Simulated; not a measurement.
# AlCuCl₄ seen along its three axes

AlCuCl₄ in the tetragonal space group P4̄2c; a = 5.414 Å and c = 9.878 Å. This is the relaxed structure, by PBEsol.

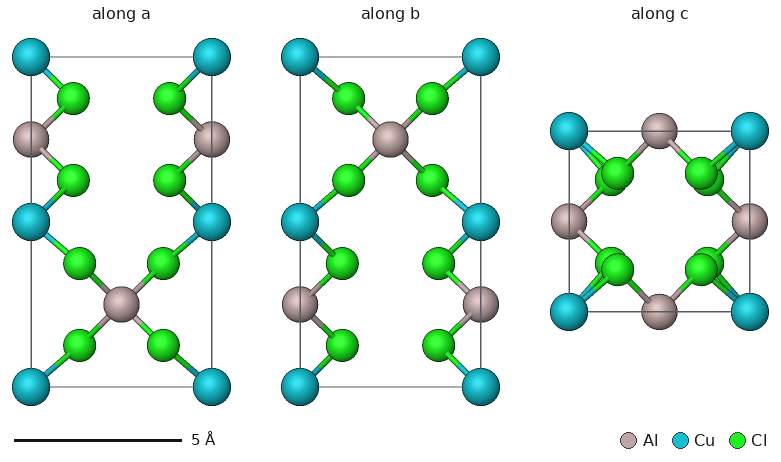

Down c the outline of the cell is a square, 5.41 Å on a side. The other two views show the cell's height c = 9.88 Å.

Atoms that lie behind one another merge in such a view: the 24 balls drawn show at 17 places down a, 17 places down b and 16 places down c.

The run says nothing on whether this crystal structure is the stable one.

Run time: 18 s on 4 threads of Arm Neoverse V2, shared host (cell relaxation, PBEsol, AlCuCl4, 12 atoms, k-mesh 5×5×3, cutoff 420 eV).
